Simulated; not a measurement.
**Searching the electronic states of Ni**

Is Ni magnetic at this level, in which order, and do all starts find it? Single-point runs from several starts follow. We look at Ni: its deposited structure (space group Fm-3m, primitive cell doubled), with 2 atoms per cell. Source: COD entry 2100655; the sample's temperature and pressure aren't taken into account.

Program: an electronic-structure code. Level of theory: DFT LDA, PAW, plane waves, scalar-relativistic. These are calculated values, not measurements.

### Step 1. The structure to begin with

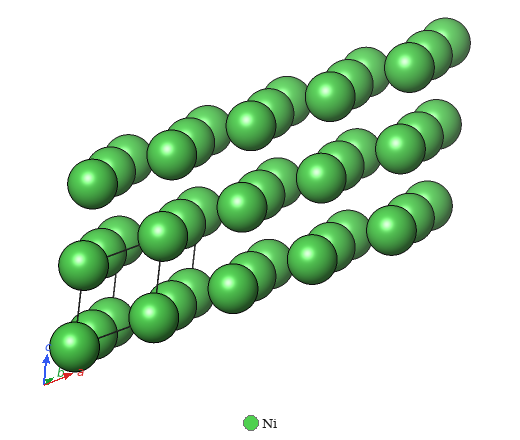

Start, viewed slightly off an axis; nickel green. 4×1×2 cells are drawn. Atoms on the faces are drawn again on the opposite ones.

Coordinates:

```cif
data_structure
_symmetry_space_group_name_H-M 'P 1'
_symmetry_Int_Tables_number 1
_cell_length_a 2.4981
_cell_length_b 4.9961
_cell_length_c 2.4981
_cell_angle_alpha 60.000
_cell_angle_beta 60.000
_cell_angle_gamma 60.000
_cell_volume 22.05
loop_
_atom_site_label
_atom_site_type_symbol
_atom_site_fract_x
_atom_site_fract_y
_atom_site_fract_z
_atom_site_occupancy
Ni1 Ni 0.00000 0.00000 0.00000 1
Ni2 Ni 0.00000 0.50000 0.00000 1
```

Atoms are counted from 1 in the order of input.yaml (Ni2 and so on).

Planned first: parallel moments, plain SCF; opposed moments +-, plain SCF; no spin polarisation; spin on, no moments given (the program may seed its own), plain SCF. Further starts follow from what these give.

A plain SCF has the search for lower states switched off and ends at the first converged state. Ends within 0.2 meV/atom and 0.1 μB count as one state.

Site moments are integrals over atomic spheres and don't add up to the total.

### Step 2. Parallel moments, plain SCF

input.yaml reads:

```yaml
crystal:
  lattice:
    - [0.0, 1.7664, 1.7664]
    - [3.5328, 0.0, 3.5328]
    - [1.7664, 1.7664, 0.0]
  atoms:
    - { symbol: Ni, position: [0.0, 0.0, 0.0], spin: 2.0 }
    - { symbol: Ni, position: [0.0, 0.5, 0.0], spin: 2.0 }
magnetization:
  spin_polarized: true
hamiltonian:
  xc: lda
  pseudopotentials: { kind: paw }
basis:
  ecutwfc: 420
kpoints:
  mp_grid: { grid: [14, 7, 14] }
scf:
  occupations: { method: fermi_dirac, width: 0.1 }
  lower_state_search: "off"
output:
  forces: true
  stress: true
```

Standard output, cut to the lines that bear on the results:

```text
[...]
Pseudopotentials: kind: paw
Pseudopotential: Ni, paw, valence charge 18, recommended cutoff 420 eV (normal), Ni.paw
Functional definition: SPW92
[...]
Crystal: 2 atoms, lattice volume = 22.046 Å³
Basis set: ecut = 420 eV, 409 PW (Γ)
Bands: 24, of which v1, the nominal top of the filled ones, is band 18 counted from 1 (17 counted from 0)
Symmetry: 24 space group operations
Space group: Fm-3m (ITA 225), of the structure as read, at distance tolerance 2.8e-5 Å
Magnetic group: BNS 225.116 (UNI 1618), of the structure as read, at distance tolerance 2.8e-5 Å
k-points: 144 of 1372
[...]
Starting moments: Σ|m| = 4 μB on 2 of 2 sites
[...]
SCF iter   1: F=—  HF=-11546.130449 eV  |F-HF|=—  |Δ(HF+E_count)|=         —  Δρ=1.28e-1 (↑1.28e-1 ↓1.20e-1)  dr2=1.95e-2  dr2_m=3.08e0  M=1.860 μB ∫|m|=2.038 μB  β_m=0.30  ethr=5.39e-5  ⟨swp⟩=1.1  Hψ=34195  notcnv=0
[...]
spin-set hold released at iteration 1 (the charge has settled, or the pull on large starting moments outlasts its swing): the magnetisation degrees of freedom join the quasi-Newton model from the next iteration; the mixer history was flushed
[...]
SCF iter   9: F=-11546.683008 eV  HF=-11546.683008 eV  |F-HF|=2.55e-11  |Δ(HF+E_count)|=   1.02e-8  Δρ=7.84e-7 (↑7.75e-7 ↓7.84e-7)  dr2=3.11e-11  dr2_m=9.63e-11  M=1.160 μB ∫|m|=1.290 μB  ethr=5.67e-11  ⟨swp⟩=2.1  Hψ=20290  notcnv=0
[...]
SCF converged after 9 iterations
Magnetization: 1.1596 μB (18.5798 up, 17.4202 down)
Absolute magnetization: 1.2916 μB (∫|ρ↑−ρ↓|, with the PAW one-centre terms)
Spin contamination: 0.0084 ħ² per cell (⟨S²⟩ above its minimum at these occupations)
Per-site moments (μB) at R_I (Å): [(0.6082669482454545, 1.030452570087532), (0.6082669482454545, 1.030452570087532)]
Free energy (F): -11546.683008 eV
[...]
E sigma→0 (E₀):  -11546.623787 eV
Entropy (-TS):   -0.118443 eV (-59.221 meV/atom)
Fermi energy:    17.396459 eV
[...]
--- Forces (eV/Å), atoms counted from 1 ---
  atom   1  Ni     0.00000000    -0.00000000     0.00000000
  atom   2  Ni     0.00000000    -0.00000000     0.00000000
[...]
--- Stress (GPa, compression-positive) ---
      -18.829322       0.000021      -0.000021
        0.000021     -18.829322       0.000021
       -0.000021       0.000021     -18.829322
  P = ⅓ Tr σ = -18.8293 GPa (-188.293 kbar)
```

Run time: 5.1 s. Hardware: 2 threads of an x86-64 CPU, shared host; peak memory 0.43 GiB.

The state reached is ferromagnetic, site moments Ni1 0.61, Ni2 0.61 μB, total 1.16 μB per cell, no gap on the k-mesh.

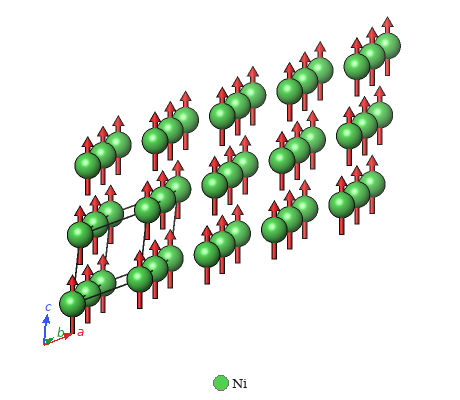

The moments of this state as arrows, longer for larger moments (red one way, blue the other). Without spin-orbit coupling their common direction is free.

### Step 3. Opposed moments +-, plain SCF

Edit input.yaml of step 2 so:

```diff
@@ -7,3 +7,3 @@
     - { symbol: Ni, position: [0.0, 0.0, 0.0], spin: 2.0 }
-    - { symbol: Ni, position: [0.0, 0.5, 0.0], spin: 2.0 }
+    - { symbol: Ni, position: [0.0, 0.5, 0.0], spin: -2.0 }
 magnetization:
```

Standard output, cut to the lines that bear on the results:

```text
[... 9 lines as in an earlier run ...]
Symmetry: 12 space group operations
Space group: R-3m (ITA 166), of the structure as read, at distance tolerance 2.8e-5 Å
Magnetic group: BNS 166.102 (UNI 1332), of the structure as read, at distance tolerance 2.8e-5 Å
[... 6 lines as in an earlier run ...]
Starting moments: Σ|m| = 4 μB on 2 of 2 sites
Starting magnetic order: antiferromagnet; a translation exchanges its spin sublattices: spin-degenerate at every k-point
[... 2 lines as in an earlier run ...]
spin-down is spin-up translated by (0, 0.5, 0): one eigenproblem is solved per k-point and the antiferromagnetic symmetry of the starting moments is kept exactly by this SCF (crystal.symmetry.spin_inversion_symmetry: false solves both channels; [...]
SCF iter   1: F=—  HF=-11545.919132 eV  |F-HF|=—  |Δ(HF+E_count)|=         —  Δρ=1.35e-1 (↑1.35e-1 ↓1.35e-1)  dr2=1.39e-2  dr2_m=3.67e0  M=0.000 μB ∫|m|=1.887 μB  β_m=0.30  ethr=3.86e-5  ⟨swp⟩=1.4  Hψ=17296  notcnv=0
[...]
[... 1 line as in an earlier run ...]
[...]
WARN: the starting moments were not kept: the SCF closed with an absolute magnetisation of 6.4e-6 μB, where they sum to 4 μB in size (2 sites). That is at most 0.1 of that sum. Measured as dr2_m measures the in/out step, that magnetisation stands 5.7e-11 eV from none, at or under the [...]
SCF converged after 13 iterations
Magnetization: 0.0000 μB (18.0000 up, 18.0000 down)
Absolute magnetization: 0.0000 μB (∫|ρ↑−ρ↓|, with the PAW one-centre terms)
Spin contamination: 0.0000 ħ² per cell (⟨S²⟩ above its minimum at these occupations)
Per-site moments (μB) at R_I (Å): [(-3.2037008972303228e-6, 1.030452570087532), (3.2037008972303228e-6, 1.030452570087532)]
Free energy (F): -11546.633988 eV
[...]
E sigma→0 (E₀):  -11546.544021 eV
Entropy (-TS):   -0.179934 eV (-89.967 meV/atom)
Fermi energy:    17.257644 eV
[...]
--- Forces (eV/Å), atoms counted from 1 ---
  atom   1  Ni     0.00000000    -0.00000000     0.00000000
  atom   2  Ni    -0.00000000     0.00000000     0.00000000
[...]
--- Stress (GPa, compression-positive) ---
      -19.562413       0.000006      -0.000006
        0.000006     -19.562413       0.000006
       -0.000006       0.000006     -19.562413
  P = ⅓ Tr σ = -19.5624 GPa (-195.624 kbar)
```

Run time: 3.1 s. Hardware: 2 threads of an x86-64 CPU, shared host; peak memory 0.4 GiB.

The state reached is non-magnetic, no gap on the k-mesh. It lies 24.5 meV/atom above the lowest state so far (step 2).

### Step 4. No spin polarisation

Edit input.yaml of step 3 so:

```diff
@@ -6,6 +6,4 @@
   atoms:
-    - { symbol: Ni, position: [0.0, 0.0, 0.0], spin: 2.0 }
-    - { symbol: Ni, position: [0.0, 0.5, 0.0], spin: -2.0 }
-magnetization:
-  spin_polarized: true
+    - { symbol: Ni, position: [0.0, 0.0, 0.0] }
+    - { symbol: Ni, position: [0.0, 0.5, 0.0] }
 hamiltonian:
```

Standard output, cut to the lines that bear on the results:

```text
[... 8 lines as in an earlier run ...]
Bands: 22, of which v1, the nominal top of the filled ones, is band 18 counted from 1 (17 counted from 0)
[... 7 lines as in an earlier run ...]
[...]
[... 2 lines as in an earlier run ...]
SCF iter   1: F=—  HF=-11546.649020 eV  |F-HF|=—  |Δ(HF+E_count)|=         —  Δρ=2.73e-2  dr2=7.51e-2  ethr=1.77e-3  ⟨swp⟩=4.5  Hψ=11500  notcnv=0
[...]
SCF iter   6: F=-11546.633988 eV  HF=-11546.633988 eV  |F-HF|=3.29e-9  |Δ(HF+E_count)|=   1.14e-9  Δρ=8.88e-6  dr2=3.14e-9  ethr=5.72e-11  ⟨swp⟩=2.9  Hψ=11627  notcnv=0
[...]
SCF converged after 6 iterations
Free energy (F): -11546.633988 eV
[...]
E sigma→0 (E₀):  -11546.544021 eV
Entropy (-TS):   -0.179934 eV (-89.967 meV/atom)
Fermi energy:    17.257644 eV
[... 25 lines left out: energy terms, forces, stress ...]
```

It took 1.5 s on 2 threads of an x86-64 CPU, shared host; peak memory 0.4 GiB.

The run ends in the same state as step 3 (non-magnetic); it took 6 iterations.

### Step 5. Spin on, no moments given (the program may seed its own), plain SCF

Edit input.yaml of step 4 so:

```diff
@@ -21 +21,3 @@
   stress: true
+magnetization:
+  spin_polarized: true
```

Standard output, cut to the lines that bear on the results:

```text
band count auto-derived: 24 (N_el = 36.0; filled up to band 18; 22 by the electrons, moments and atoms)
[... 19 lines as in an earlier run ...]
[...]
SCF iter   1: F=—  HF=-11545.256194 eV  |F-HF|=—  |Δ(HF+E_count)|=         —  Δρ=1.89e-1 (↑1.66e-1 ↓1.89e-1)  dr2=8.54e-2  dr2_m=6.35e0  M=2.543 μB ∫|m|=2.543 μB  ethr=6.56e-5  ⟨swp⟩=1.3  Hψ=17306  notcnv=0
[...]
SCF iter  10: F=-11546.683008 eV  HF=-11546.683008 eV  |F-HF|=1.02e-10  |Δ(HF+E_count)|=  1.20e-10  Δρ=2.27e-6 (↑1.05e-6 ↓2.27e-6)  dr2=2.17e-10  dr2_m=4.60e-10  M=1.160 μB ∫|m|=1.290 μB  ethr=1.15e-10  ⟨swp⟩=2.0  Hψ=20921  notcnv=0
[...]
SCF converged after 10 iterations
Magnetization: 1.1596 μB (18.5798 up, 17.4202 down)
Absolute magnetization: 1.2916 μB (∫|ρ↑−ρ↓|, with the PAW one-centre terms)
Spin contamination: 0.0084 ħ² per cell (⟨S²⟩ above its minimum at these occupations)
Per-site moments (μB) at R_I (Å): [(0.6082758415239066, 1.030452570087532), (0.6082758415239066, 1.030452570087532)]
Free energy (F): -11546.683008 eV
[...]
E sigma→0 (E₀):  -11546.623787 eV
Entropy (-TS):   -0.118442 eV (-59.221 meV/atom)
Fermi energy:    17.396462 eV
[... 25 lines left out: energy terms, forces, stress ...]
```

Wall time 4.7 s (2 threads of an x86-64 CPU, shared host); peak memory 0.43 GiB.

Nothing new: the 10 iterations lead to the state found in step 2 (ferromagnetic).

### Step 6. Parallel moments scaled by 0.1, plain SCF

Edit input.yaml of step 5 so:

```diff
@@ -6,4 +6,6 @@
   atoms:
-    - { symbol: Ni, position: [0.0, 0.0, 0.0] }
-    - { symbol: Ni, position: [0.0, 0.5, 0.0] }
+    - { symbol: Ni, position: [0.0, 0.0, 0.0], spin: 0.2 }
+    - { symbol: Ni, position: [0.0, 0.5, 0.0], spin: 0.2 }
+magnetization:
+  spin_polarized: true
 hamiltonian:
@@ -21,3 +23 @@
   stress: true
-magnetization:
-  spin_polarized: true
```

Standard output, cut to the lines that bear on the results:

```text
[... 8 lines as in an earlier run ...]
Bands: 23, of which v1, the nominal top of the filled ones, is band 18 counted from 1 (17 counted from 0)
[... 9 lines as in an earlier run ...]
Starting moments: Σ|m| = 0.4 μB on 2 of 2 sites
[... 2 lines as in an earlier run ...]
[...]
SCF iter   1: F=—  HF=-11546.638750 eV  |F-HF|=—  |Δ(HF+E_count)|=         —  Δρ=1.99e-2 (↑1.99e-2 ↓1.38e-2)  dr2=2.34e-2  dr2_m=3.83e-2  M=0.501 μB ∫|m|=0.516 μB  β_m=1.00  ethr=6.51e-5  ⟨swp⟩=1.1  Hψ=32896  notcnv=0
[...]
spin-set hold released at iteration 10 (site moments contracting): the magnetisation degrees of freedom join the quasi-Newton model from the next iteration; the mixer history was flushed
[...]
SCF iter  17: F=-11546.683008 eV  HF=-11546.683008 eV  |F-HF|=8.55e-11  |Δ(HF+E_count)|=   1.06e-8  Δρ=9.45e-7 (↑7.75e-7 ↓9.45e-7)  dr2=1.39e-10  dr2_m=8.06e-11  M=1.160 μB ∫|m|=1.290 μB  ethr=1.83e-11  ⟨swp⟩=1.8  Hψ=20247  notcnv=0
[...]
SCF converged after 17 iterations
Magnetization: 1.1596 μB (18.5798 up, 17.4202 down)
Absolute magnetization: 1.2916 μB (∫|ρ↑−ρ↓|, with the PAW one-centre terms)
Spin contamination: 0.0084 ħ² per cell (⟨S²⟩ above its minimum at these occupations)
Per-site moments (μB) at R_I (Å): [(0.6082696250328733, 1.030452570087532), (0.6082696250328733, 1.030452570087532)]
Free energy (F): -11546.683008 eV
[...]
E sigma→0 (E₀):  -11546.623787 eV
Entropy (-TS):   -0.118443 eV (-59.221 meV/atom)
Fermi energy:    17.396470 eV
[... 25 lines left out: energy terms, forces, stress ...]
```

It took 6.7 s on 2 threads of an x86-64 CPU, shared host; peak memory 0.42 GiB.

The run ends in the same state as step 2 (ferromagnetic); it took 17 iterations.

### Step 7. Moments +- scaled by 0.65, plain SCF

Edit input.yaml of step 6 so:

```diff
@@ -6,4 +6,4 @@
   atoms:
-    - { symbol: Ni, position: [0.0, 0.0, 0.0], spin: 0.2 }
-    - { symbol: Ni, position: [0.0, 0.5, 0.0], spin: 0.2 }
+    - { symbol: Ni, position: [0.0, 0.0, 0.0], spin: 1.3 }
+    - { symbol: Ni, position: [0.0, 0.5, 0.0], spin: -1.3 }
 magnetization:
```

Standard output, cut to the lines that bear on the results:

```text
[... 18 lines as in an earlier run ...]
Starting moments: Σ|m| = 2.6 μB on 2 of 2 sites
Starting magnetic order: antiferromagnet; a translation exchanges its spin sublattices: spin-degenerate at every k-point
[... 3 lines as in an earlier run ...]
[...]
SCF iter   1: F=—  HF=-11546.382151 eV  |F-HF|=—  |Δ(HF+E_count)|=         —  Δρ=6.83e-2 (↑6.83e-2 ↓6.83e-2)  dr2=1.35e-2  dr2_m=9.27e-1  M=0.000 μB ∫|m|=1.409 μB  β_m=0.30  ethr=3.75e-5  ⟨swp⟩=1.4  Hψ=17306  notcnv=0
[...]
spin-set hold released at iteration 10 (site moments contracting): the magnetisation degrees of freedom join the quasi-Newton model from the next iteration; the mixer history was flushed
[...]
SCF iter  21: F=-11546.633988 eV  HF=-11546.633988 eV  |F-HF|=1.82e-12  |Δ(HF+E_count)|=  2.18e-11  Δρ=1.80e-7 (↑1.80e-7 ↓1.80e-7)  dr2=3.19e-12  dr2_m=2.32e-12  M=0.000 μB ∫|m|=0.000 μB  ethr=2.63e-12  ⟨swp⟩=1.9  Hψ=8989  notcnv=0
WARN: the starting moments were not kept: the SCF closed with an absolute magnetisation of 7.8e-6 μB, where they sum to 2.6 μB in size (2 sites). That is at most 0.1 of that sum. Measured as dr2_m measures the in/out step, that magnetisation stands 8.3e-11 eV from none, at or under the [...]
SCF converged after 21 iterations
Magnetization: 0.0000 μB (18.0000 up, 18.0000 down)
Absolute magnetization: 0.0000 μB (∫|ρ↑−ρ↓|, with the PAW one-centre terms)
Spin contamination: 0.0000 ħ² per cell (⟨S²⟩ above its minimum at these occupations)
Per-site moments (μB) at R_I (Å): [(-3.882010051248376e-6, 1.030452570087532), (3.882010051248376e-6, 1.030452570087532)]
Free energy (F): -11546.633988 eV
[...]
E sigma→0 (E₀):  -11546.544021 eV
Entropy (-TS):   -0.179934 eV (-89.967 meV/atom)
Fermi energy:    17.257644 eV
[... 25 lines left out: energy terms, forces, stress ...]
```

It took 4 s on 2 threads of an x86-64 CPU, shared host; peak memory 0.4 GiB.

Nothing new: the 21 iterations lead to the state found in step 3 (non-magnetic).

### Step 8. A moment on one site alone, plain SCF

Edit input.yaml of step 7 so:

```diff
@@ -6,4 +6,4 @@
   atoms:
-    - { symbol: Ni, position: [0.0, 0.0, 0.0], spin: 1.3 }
-    - { symbol: Ni, position: [0.0, 0.5, 0.0], spin: -1.3 }
+    - { symbol: Ni, position: [0.0, 0.0, 0.0], spin: 2.0 }
+    - { symbol: Ni, position: [0.0, 0.5, 0.0] }
 magnetization:
```

Standard output, cut to the lines that bear on the results:

```text
[... 11 lines as in an earlier run ...]
Magnetic group: BNS 166.97 (UNI 1327), of the structure as read, at distance tolerance 2.8e-5 Å
[... 6 lines as in an earlier run ...]
Starting moments: Σ|m| = 2 μB on 1 of 2 sites
[... 2 lines as in an earlier run ...]
SCF iter   1: F=—  HF=-11546.471053 eV  |F-HF|=—  |Δ(HF+E_count)|=         —  Δρ=1.10e-1 (↑1.10e-1 ↓3.13e-2)  dr2=2.41e0  dr2_m=7.58e-1  M=1.379 μB ∫|m|=1.472 μB  β_m=0.30  ethr=3.10e-3  ⟨swp⟩=4.6  Hψ=23919  notcnv=0
[...]
spin-set hold released at iteration 5 (the charge has settled, or the pull on large starting moments outlasts its swing): the magnetisation degrees of freedom join the quasi-Newton model from the next iteration; the mixer history was flushed
[...]
SCF iter  22: F=-11546.683008 eV  HF=-11546.683008 eV  |F-HF|=8.69e-9  |Δ(HF+E_count)|=   2.89e-9  Δρ=4.72e-6 (↑2.14e-6 ↓4.72e-6)  dr2=9.11e-9  dr2_m=4.65e-10  M=1.160 μB ∫|m|=1.290 μB  ethr=7.63e-11  ⟨swp⟩=2.1  Hψ=20899  notcnv=0
[...]
SCF converged after 22 iterations
Magnetization: 1.1596 μB (18.5798 up, 17.4202 down)
Absolute magnetization: 1.2916 μB (∫|ρ↑−ρ↓|, with the PAW one-centre terms)
Spin contamination: 0.0084 ħ² per cell (⟨S²⟩ above its minimum at these occupations)
Per-site moments (μB) at R_I (Å): [(0.6082795100194103, 1.030452570087532), (0.6082543657513789, 1.030452570087532)]
Free energy (F): -11546.683008 eV
[...]
E sigma→0 (E₀):  -11546.623787 eV
Entropy (-TS):   -0.118443 eV (-59.221 meV/atom)
Fermi energy:    17.396470 eV
[... 25 lines left out: energy terms, forces, stress ...]
```

Run time: 6.7 s. Hardware: 2 threads of an x86-64 CPU, shared host; peak memory 0.43 GiB.

Nothing new: the 22 iterations lead to the state found in step 2 (ferromagnetic).

### Step 9. Comparing the starts

| step | iterations | state | moments of Ni1 Ni2 (μB) | total (μB) | gap (eV) | pressure (GPa) | above lowest (meV/atom) |
| --- | --- | --- | --- | --- | --- | --- | --- |
| 2 | 9 | 1 | 0.61 0.61 | 1.16 | none | -18.8 | 0.0 |
| 3 | 13 | 2 | 0.00 0.00 | 0.00 | none | -19.6 | 24.5 |
| 4 | 6 | 2 | 0.00 0.00 | 0.00 | none | -19.6 | 24.5 |
| 5 | 10 | 1 | 0.61 0.61 | 1.16 | none | -18.8 | 0.0 |
| 6 | 17 | 1 | 0.61 0.61 | 1.16 | none | -18.8 | 0.0 |
| 7 | 21 | 2 | 0.00 0.00 | 0.00 | none | -19.6 | 24.5 |
| 8 | 22 | 1 | 0.61 0.61 | 1.16 | none | -18.8 | 0.0 |

States are numbered from the lowest. Starts by step: 2 parallel moments, plain SCF; 3 opposed moments +-, plain SCF; 4 no spin polarisation; 5 spin on, no moments given (the program may seed its own), plain SCF; 6 parallel moments scaled by 0.1, plain SCF; 7 moments +- scaled by 0.65, plain SCF; 8 a moment on one site alone, plain SCF.

The 7 runs of this session took 32 s in all, from 1.5 s to 6.7 s each.

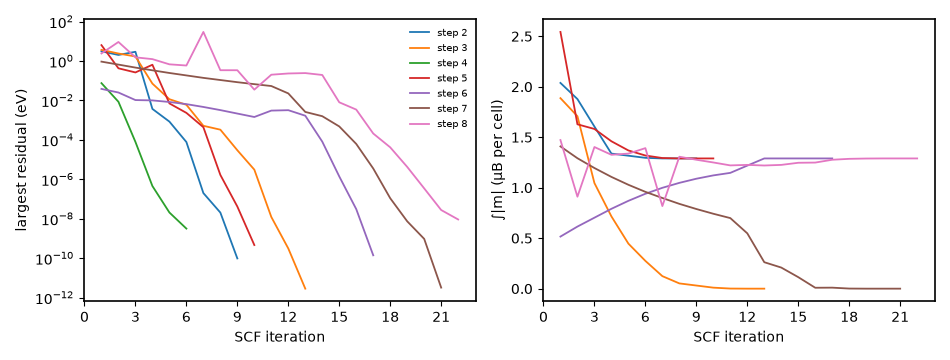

Residual and absolute moment along the iterations.

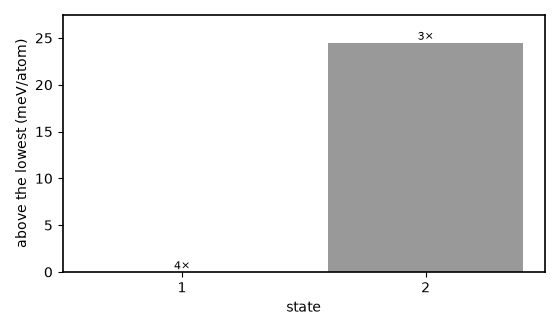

Energy of each distinct state, with the number of starts that reached it (red ferromagnetic, blue opposed moments, grey non-magnetic, green other).

### Step 10. What came out

| quantity | value |
| --- | --- |
| distinct states | 2 from 7 converged runs |
| lowest state from plain starts | ferromagnetic |
| its moments | Ni1 0.61, Ni2 0.61 μB |
| total moment | 1.16 μB per cell |
| gap on the k-mesh | none |
| pressure | -18.8 GPa |
| largest force | 0.000 eV/Å |
| next state | non-magnetic, 24.5 meV/atom higher |

In words: Distinct end states: 2, from 7 converged runs. Switching spin polarisation off costs 24.5 meV/atom in free energy, smearing entropy included. A lower state than any found can't be excluded.
